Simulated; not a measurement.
# Formation energy of B_C in SiC

B on a C site (B_C) in SiC (P6₃mc), in a supercell of 108 atoms. The energies are r²SCAN results of an electronic-structure code. Formation energies are given with chemical potentials of the pure elements. For C that is the C-rich limit. Other conditions shift all charge states alike, by an amount that depends on the compounds of B too. Each straight piece belongs to one charge state, whose charge is the slope; dots mark the transition levels.

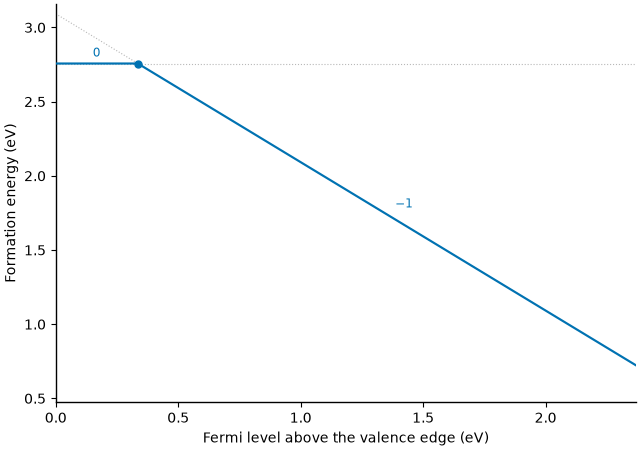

## Read from the plot

1. Which charge state is the lowest with the Fermi level 1.9 eV above the valence edge, and what does the defect cost there?
2. Where is the level ε(0/−1)?
3. Does it act as a donor or an acceptor when the Fermi level is in the middle of the gap?

## Answers

1. −1, at 1.19 eV.
2. 0.34 eV above the valence edge, which is 2.03 eV below the conduction edge.
3. As an acceptor: it is negatively charged.

Charge states from +1 to −1 were run. In charge state +1 carriers would sit in a band of the host, so it is left out. The corrections for finite cell size reach 0.17 eV. The gap is 2.37 eV in r²SCAN, as a rule still less than the measured one. The chemical potential of B is that of the pure element; where a compound with the host's elements holds it more firmly, the true limit is lower, which raises all these energies alike and leaves the levels alone.

Values given without a source come from calculations.

Measured cost of this study's runs, whether or not they are used above, all on 4 threads of Intel Xeon Platinum 8259CL at 2.50GHz (Skylake/Cascade Lake), shared host:

| run | level | formula | atoms | charge | k-mesh | cutoff | runs | wall time |
| --- | --- | --- | --- | --- | --- | --- | --- | --- |
| relaxation of atoms | r2SCAN | Si54BC53 | 108 | -1 | 1×1×1 | 500 eV | 1 | 3.2 min |
| relaxation of atoms | r2SCAN, spin-polarised | Si54BC53 | 108 | 0 | 1×1×1 | 500 eV | 1 | 9.2 min |
| relaxation of atoms | r2SCAN | Si54BC53 | 108 | +1 | 1×1×1 | 500 eV | 1 | 10 min |
| relaxation of atoms | r2SCAN, spin-polarised | Si54BC53 | 108 | +1 | 1×1×1 | 500 eV | 1 | 11 min |
| relaxation of atoms and bands | r2SCAN | SiC | 12 | 0 | 3×3×1 | 500 eV | 1 | 80 s |
| SCF, from a saved state | r2SCAN | Si54BC53 | 108 | -1 | 2×2×2 | 500 eV | 1 | 3.8 min |
| SCF, from a saved state | r2SCAN, spin-polarised | Si54BC53 | 108 | 0 | 2×2×2 | 500 eV | 3 | 8.5 to 14 min each |
| SCF and fields at the nuclei, from a saved state | r2SCAN, spin-polarised | Si54BC53 | 108 | 0 | 2×2×2 | 500 eV | 1 | 13 min |
| SCF, from a saved state | r2SCAN | Si54BC53 | 108 | +1 | 2×2×2 | 500 eV | 1 | 3.6 min |
| SCF and fields at the nuclei, from a saved state | r2SCAN, spin-polarised | Si54BC53 | 108 | +1 | 2×2×2 | 500 eV | 1 | 11 min |
| SCF and bands | r2SCAN | SiC | 12 | 0 | 6×6×2 | 500 eV | 1 | 65 s |
| place-levels (post-processing) | r2SCAN | Si54BC53 | 108 | 0 | – | – | 1 | 1 s |

Each time is that of one step. Some steps read the files of earlier runs, which need not all be listed here.
